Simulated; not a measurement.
# GeHO (doublet): correlated methods under varied settings at distance Ge1–O2 = 2.649 Å

What do other methods and options give for GeHO (doublet) at this geometry, and how long do they take?

Program: an electronic-structure code, Gaussian basis. Level of theory: the settings change from run to run. These are calculated values, not measurements.

36 further runs of the same task are left out: 13 for a known fault of the program, 19 that didn't finish, 4 set aside as unsound or not needed.

### 1 The geometry

The geometry derives from a PBE0/def2-TZVP stationary point (not a proven minimum). One bond is set to the value named and the two fragments are kept rigid. No spin-orbit coupling is included. The filled d shell of Ge may be among the frozen orbitals whatever the setting's name suggests; the logs give the count.

3 atoms, charge 0, spin multiplicity 2.

Atoms are counted from 1 here; the program's logs count them from 0.

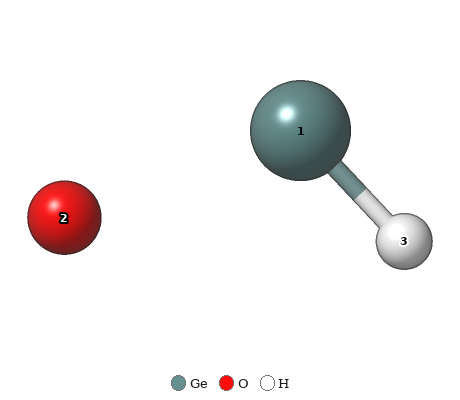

The geometry (germanium teal, oxygen red, hydrogen white); atoms are numbered from 1 in the order of the file.

### 2 BCCD on UHF/def2-SVP

Contents of in.yaml:

```yaml
crystal:
  periodic: [false, false, false]
  atoms:
    - {symbol: Ge, position_ang: [0.000000, -0.055372, 0.462776]}
    - {symbol: O, position_ang: [0.000000, 0.165664, -2.176986]}
    - {symbol: H, position_ang: [0.000000, 1.360858, 1.204861]}
basis:
  gaussian: {orbitals: def2-SVP}
magnetization: {spin_polarized: true, initial_magnetization: 1}
correlation: {method: bccd, electrons: outside_noble_gas, diis_vectors: 12}
accuracy: high
scf: {omitted_lower_state_checks: [cluster_reference]}
output: {forces: true}
```

On the command line:

```sh
> dft run in.yaml --threads 1 --pin off --events-out ev --progress --plain --max-ram 2393MiB
```

The log of the run, shortened:

```text
Functional definition: HF
  name "HF"
  cite "Fock, Z. Phys. 61, 126 (1930) doi:10.1007/BF01340294"
  parent pbe
[...]
876 factors; integrals over basis functions are off by at most 4.3e-9 eV
[...]
mean field -58514.06385557 eV, -2150.3521844352 hartree, gradient 3.3e-8 eV, S^2 1.572213; 20 other end points of the search recorded, 0 dependent functions left out
15 core orbitals not correlated: weight in the atoms' cores, before any rotation towards them, 1.000 or more for the frozen orbitals, at most 0.000 for the correlated occupied ones
reference -58514.06385557 eV, -2150.3521844352 hartree; 6, 5 occupied and 30, 31 virtual orbitals, 876 factors
second order -4.79887237 eV of doubles, -0.00000000 eV of singles
cycle   1  -5.53610486 eV  change   -7.4e-1 eV  update   8.6e-2
[...]
cycle  46  -6.08168656 eV  change   2.9e-10 eV  update  9.1e-10
WARN: the results are in doubt because among natural orbitals full CI differs from the method by -0.251 eV
[...]
Total energy: -58520.14554213 eV, -2150.5756822941 hartree
Atom 0 at     0.000000    -0.055372     0.462776 Å, force    -0.000000    -0.362819    -1.734372 eV/Å
Atom 1 at     0.000000     0.165664    -2.176986 Å, force     0.000000     0.106143     2.130186 eV/Å
Atom 2 at     0.000000     1.360858     1.204861 Å, force     0.000000     0.256676    -0.395815 eV/Å
Dipole moment:     0.000000    -0.003892     0.615305 e Å
In doubt: among natural orbitals full CI differs from the method by -0.251 eV
Checks for a lower state left out: cluster_reference
```

Run time: 26 s. Hardware: 1 thread of Arm Neoverse V2, shared host; peak memory 0.25 GiB.

From the report: ⟨S²⟩ of the determinant 1.572 (pure doublet: 0.75); correlation -6.0817 eV; largest double amplitude 0.14. The determinant is far from a pure spin state, so its energy mixes those of several spin states (harmless only where they are near-degenerate, as at dissociation). The program marks this result as in doubt; its last lines say why.

### 3 CCSD(T) on ROHF/cc-pVDZ

Contents of in.yaml:

```yaml
crystal:
  periodic: [false, false, false]
  atoms:
    - {symbol: Ge, position_ang: [0.000000, -0.055372, 0.462776]}
    - {symbol: O, position_ang: [0.000000, 0.165664, -2.176986]}
    - {symbol: H, position_ang: [0.000000, 1.360858, 1.204861]}
basis:
  gaussian: {orbitals: cc-pVDZ}
magnetization: {spin_polarized: false, initial_magnetization: 1}
correlation: {method: ccsd_t, electrons: outside_noble_gas, diis_vectors: 12}
```

The command is unchanged.

The log of the run, shortened:

```text
Functional definition: HF
  name "HF"
  cite "Fock, Z. Phys. 61, 126 (1930) doi:10.1007/BF01340294"
  parent pbe
[...]
501 factors; integrals over basis functions are off by at most 1.2e-3 eV
[...]
mean field -58521.06562492 eV, -2150.6094947127 hartree, gradient 2.9e-6 eV, S^2 0.750000; 20 other end points of the search recorded, 0 dependent functions left out
[...]
determinant -58521.06562492 eV, -2150.6094947127 hartree, with singles and doubles -58528.38377032 eV, -2150.8784315958 hartree
determinant -58520.98760018 eV, -2150.6066273566 hartree, with singles and doubles -58528.27594365 eV, -2150.8744690389 hartree
determinant -58519.79099923 eV, -2150.5626530827 hartree, with singles and doubles -58526.91950464 eV, -2150.8246208247 hartree
determinant -58518.89555102 eV, -2150.5297459679 hartree, with singles and doubles -58525.67752842 eV, -2150.7789790403 hartree
[...]
determinant -58520.98760018 eV, -2150.6066273566 hartree, with singles and doubles -58528.30467912 eV, -2150.8755250480 hartree
determinant -58520.32078086 eV, -2150.5821221984 hartree, with singles and doubles -58528.39883813 eV, -2150.8789853276 hartree
determinant -58520.32078086 eV, -2150.5821221984 hartree, with singles and doubles -58528.41506541 eV, -2150.8795816692 hartree
unrestricted determinant -58522.35440092 eV, -2150.6568563573 hartree, S^2 1.5802
15 core orbitals not correlated: weight in the atoms' cores, before any rotation towards them, 1.000 or more for the frozen orbitals, at most 0.000 for the correlated occupied ones
reference -58521.06562492 eV, -2150.6094947127 hartree; 6, 5 occupied and 25, 26 virtual orbitals, 501 factors
second order -6.26550564 eV of doubles, -0.07580549 eV of singles
cycle   1  -7.35059613 eV  change   -3.6e-6 eV  update   4.4e-6
perturbative correction -0.34212651 eV, -0.0125729175 hartree
Total energy: -58528.75834756 eV, -2150.8921970555 hartree
```

It took 23 s on 1 thread of Arm Neoverse V2, shared host.

From the report: correlation -7.6927 eV; T1 0.066; largest double amplitude 0.19.

### 4 MP2 on ROHF/def2-mTZVP

in.yaml, as its differences from that of step 3:

```diff
@@ -7,4 +7,6 @@
 basis:
-  gaussian: {orbitals: cc-pVDZ}
+  gaussian: {orbitals: def2-mTZVP}
 magnetization: {spin_polarized: false, initial_magnetization: 1}
-correlation: {method: ccsd_t, electrons: outside_noble_gas, diis_vectors: 12}
+hamiltonian: {pseudopotentials: {relativity: none}}
+correlation: {method: mp2, electrons: valence}
+accuracy: high
```

Launched as before.

The log of the run, shortened:

```text
Functional definition: HF
  name "HF"
  cite "Fock, Z. Phys. 61, 126 (1930) doi:10.1007/BF01340294"
  parent pbe
[...]
1051 factors; integrals over basis functions are off by at most 4.6e-9 eV
[...]
mean field -58522.59718923 eV, -2150.6657786630 hartree, gradient 2.4e-8 eV, S^2 0.750000; 16 other end points of the search recorded, 0 dependent functions left out
unrestricted determinant -58523.72123897 eV, -2150.7070867292 hartree, S^2 1.5656
10 core orbitals not correlated: weight in the atoms' cores, before any rotation towards them, 1.000 or more for the frozen orbitals, at most 0.000 for the correlated occupied ones
reference -58522.59718923 eV, -2150.6657786630 hartree; 11, 10 occupied and 42, 43 virtual orbitals, 1051 factors
second order -9.85930193 eV of doubles, -0.07875737 eV of singles
Total energy: -58532.53524852 eV, -2151.0309956058 hartree
```

Wall time 8 s (1 thread of Arm Neoverse V2, shared host).

### 5 CCSD(T) on UHF/cc-pVDZ

Contents of in.yaml:

```yaml
crystal:
  periodic: [false, false, false]
  atoms:
    - {symbol: Ge, position_ang: [0.000000, -0.055372, 0.462776]}
    - {symbol: O, position_ang: [0.000000, 0.165664, -2.176986]}
    - {symbol: H, position_ang: [0.000000, 1.360858, 1.204861]}
basis:
  gaussian: {orbitals: cc-pVDZ}
magnetization: {spin_polarized: true, initial_magnetization: 1}
correlation: {method: ccsd_t, electrons: outside_noble_gas, diis_vectors: 4}
scf: {lower_state_search: full}
```

Same command.

The log of the run, shortened:

```text
Functional definition: HF
  name "HF"
  cite "Fock, Z. Phys. 61, 126 (1930) doi:10.1007/BF01340294"
  parent pbe
[...]
501 factors; integrals over basis functions are off by at most 1.2e-3 eV
[...]
mean field -58522.35440092 eV, -2150.6568563573 hartree, gradient 2.7e-9 eV, S^2 1.580186; 51 other end points of the search recorded, 0 dependent functions left out
determinant -58522.35440092 eV, -2150.6568563573 hartree, with singles and doubles -58528.38834357 eV, -2150.8785996597 hartree
determinant -58522.35438973 eV, -2150.6568559461 hartree, with singles and doubles -58528.39039861 eV, -2150.8786751810 hartree
determinant -58522.34153046 eV, -2150.6563833767 hartree, with singles and doubles -58528.01234450 eV, -2150.8647819487 hartree
determinant -58522.29537191 eV, -2150.6546870812 hartree, with singles and doubles -58528.29442152 eV, -2150.8751480881 hartree
[...]
determinant -58521.07771640 eV, -2150.6099390665 hartree, with singles and doubles -58528.29748359 eV, -2150.8752606172 hartree
determinant -58521.04520453 eV, -2150.6087442773 hartree, with singles and doubles -58528.28165548 eV, -2150.8746789447 hartree
determinant -58520.56908598 eV, -2150.5912472433 hartree, with singles and doubles -58528.25082755 eV, -2150.8735460391 hartree
15 core orbitals not correlated: weight in the atoms' cores, before any rotation towards them, 1.000 or more for the frozen orbitals, at most 0.000 for the correlated occupied ones
reference -58522.35438973 eV, -2150.6568559461 hartree; 6, 5 occupied and 25, 26 virtual orbitals, 501 factors
second order -4.78525453 eV of doubles, -0.00000000 eV of singles
cycle   1  -6.12795869 eV  change    3.2e-6 eV  update   3.5e-6
cycle   2  -6.12795700 eV  change    1.7e-6 eV  update   2.9e-6
perturbative correction -0.20115725 eV, -0.0073923924 hartree
Total energy: -58528.68350398 eV, -2150.8894466046 hartree
```

Wall time 48 s (1 thread of Arm Neoverse V2, shared host).

From the report: ⟨S²⟩ of the determinant 1.576 (pure doublet: 0.75); correlation -6.3291 eV; T1 0.074; largest double amplitude 0.13. The determinant is far from a pure spin state, so its energy mixes those of several spin states (harmless only where they are near-degenerate, as at dissociation).

### 6 CCSD on UHF/def2-SVP

in.yaml, as its differences from that of step 5:

```diff
@@ -7,5 +7,4 @@
 basis:
-  gaussian: {orbitals: cc-pVDZ}
+  gaussian: {orbitals: def2-SVP}
 magnetization: {spin_polarized: true, initial_magnetization: 1}
-correlation: {method: ccsd_t, electrons: outside_noble_gas, diis_vectors: 4}
-scf: {lower_state_search: full}
+correlation: {method: ccsd, electrons: outside_noble_gas}
```

Launched as before.

The log of the run, shortened:

```text
Functional definition: HF
  name "HF"
  cite "Fock, Z. Phys. 61, 126 (1930) doi:10.1007/BF01340294"
  parent pbe
[...]
495 factors; integrals over basis functions are off by at most 1.3e-3 eV
[...]
mean field -58514.06375989 eV, -2150.3521809191 hartree, gradient 2.2e-6 eV, S^2 1.572211; 44 other end points of the search recorded, 0 dependent functions left out
determinant -58514.06375989 eV, -2150.3521809191 hartree, with singles and doubles -58520.11883515 eV, -2150.5747008304 hartree
determinant -58514.03534151 eV, -2150.3511365626 hartree, with singles and doubles -58519.70531873 eV, -2150.5595043823 hartree
determinant -58514.00497366 eV, -2150.3500205650 hartree, with singles and doubles -58520.02328384 eV, -2150.5711893848 hartree
determinant -58513.80166565 eV, -2150.3425491335 hartree, with singles and doubles -58519.33217451 eV, -2150.5457915852 hartree
[...]
determinant -58512.80444679 eV, -2150.3059020162 hartree, with singles and doubles -58520.02618814 eV, -2150.5712961157 hartree
determinant -58512.79355143 eV, -2150.3055016191 hartree, with singles and doubles -58520.01587123 eV, -2150.5709169764 hartree
determinant -58512.29370796 eV, -2150.2871327105 hartree, with singles and doubles -58519.98782122 eV, -2150.5698861573 hartree
determinant -58512.87210273 eV, -2150.3083883262 hartree, with singles and doubles -58520.07133095 eV, -2150.5729550833 hartree
15 core orbitals not correlated: weight in the atoms' cores, before any rotation towards them, 1.000 or more for the frozen orbitals, at most 0.000 for the correlated occupied ones
reference -58514.06375989 eV, -2150.3521809191 hartree; 6, 5 occupied and 30, 31 virtual orbitals, 495 factors
second order -4.79884833 eV of doubles, -0.00000000 eV of singles
cycle   1  -6.14703414 eV  change    8.6e-7 eV  update   5.9e-6
Total energy: -58520.21079404 eV, -2150.5780802573 hartree
```

Wall time 54 s (1 thread of Arm Neoverse V2, shared host).

From the report: ⟨S²⟩ of the determinant 1.572 (pure doublet: 0.75); correlation -6.1470 eV; T1 0.075; largest double amplitude 0.12. The determinant is far from a pure spin state, so its energy mixes those of several spin states (harmless only where they are near-degenerate, as at dissociation).

### 7 BCCD(T)/6-31G*

Contents of in.yaml:

```yaml
crystal:
  periodic: [false, false, false]
  atoms:
    - {symbol: Ge, position_ang: [0.000000, -0.055372, 0.462776]}
    - {symbol: O, position_ang: [0.000000, 0.165664, -2.176986]}
    - {symbol: H, position_ang: [0.000000, 1.360858, 1.204861]}
basis:
  gaussian: {orbitals: "6-31G*"}
magnetization: {spin_polarized: false, initial_magnetization: 1}
hamiltonian: {xc: {name: PBE}}
correlation: {method: bccd_t, electrons: outside_noble_gas}
accuracy: high
scf: {omitted_lower_state_checks: [cluster_reference]}
output: {forces: true}
```

The command is unchanged.

The log of the run, shortened:

```text
Functional definition: PBE
  name "PBE"
  cite "Perdew, Burke & Ernzerhof, Phys. Rev. Lett. 77, 3865 (1996) doi:10.1103/PhysRevLett.77.3865"
  parent pbe
[...]
850 factors; integrals over basis functions are off by at most 9.6e-9 eV
[...]
mean field -58558.26225362 eV, -2151.9764456047 hartree, gradient 2.3e-8 eV, S^2 0.750000; 10 other end points of the search recorded, 0 dependent functions left out
15 core orbitals not correlated: weight in the atoms' cores, before any rotation towards them, 0.999 or more for the frozen orbitals, at most 0.000 for the correlated occupied ones
reference -58512.23830031 eV, -2150.2850965169 hartree; 6, 5 occupied and 31, 32 virtual orbitals, 850 factors
second order -7.64487774 eV of doubles, -1.14473600 eV of singles
cycle   1  -6.05486660 eV  change     2.6e0 eV  update   4.0e-1
[...]
cycle  51  -8.29412507 eV  change  -7.6e-10 eV  update  5.1e-10
perturbative correction -0.28021552 eV, -0.0102977305 hartree
WARN: the results are in doubt because among natural orbitals full CI differs from the method by -0.169 eV
[...]
Total energy: -58520.81264091 eV, -2150.6001977218 hartree
Atom 0 at     0.000000    -0.055372     0.462776 Å, force    -0.000000    -0.708436    -2.356660 eV/Å
Atom 1 at     0.000000     0.165664    -2.176986 Å, force     0.000000     0.093612     2.617512 eV/Å
Atom 2 at     0.000000     1.360858     1.204861 Å, force    -0.000000     0.614824    -0.260852 eV/Å
Dipole moment:    -0.000000     0.040134     0.657829 e Å
In doubt: among natural orbitals full CI differs from the method by -0.169 eV
Checks for a lower state left out: cluster_reference
```

Wall time 30 s (1 thread of Arm Neoverse V2, shared host); peak memory 0.29 GiB.

From the report: correlation -8.5743 eV; largest double amplitude 0.13. Mind the lines of doubt at the end of the log.

### 8 The runs in one table

 † marks a result that the program doubts.

| level | correlated | functions | energy (eV) | time |
| --- | --- | --- | --- | --- |
| BCCD on UHF/def2-SVP † | outside noble gas | 51 | -58520.1455 | 26 s |
| CCSD(T) on ROHF/cc-pVDZ | outside noble gas | 46 | -58528.7583 | 23 s |
| MP2 on ROHF/def2-mTZVP | valence | 63 | -58532.5352 | 8 s |
| CCSD(T) on UHF/cc-pVDZ | outside noble gas | 46 | -58528.6835 | 48 s |
| CCSD on UHF/def2-SVP | outside noble gas | 51 | -58520.2108 | 54 s |
| BCCD(T)/6-31G* (on PBE orbitals) † | outside noble gas | 52 | -58520.8126 | 30 s |

### 9 Results

| quantity | value |
| --- | --- |
| runs | 6 |
| quickest | MP2 on ROHF/def2-mTZVP, 8 s |
| slowest | CCSD on UHF/def2-SVP, 54 s |

In words: Total energies in different bases, with other cores or another treatment of relativity can't be set against each other. CCSD on UHF/def2-SVP took 7 times as long as MP2 on ROHF/def2-mTZVP; the jobs differ in more than the method.
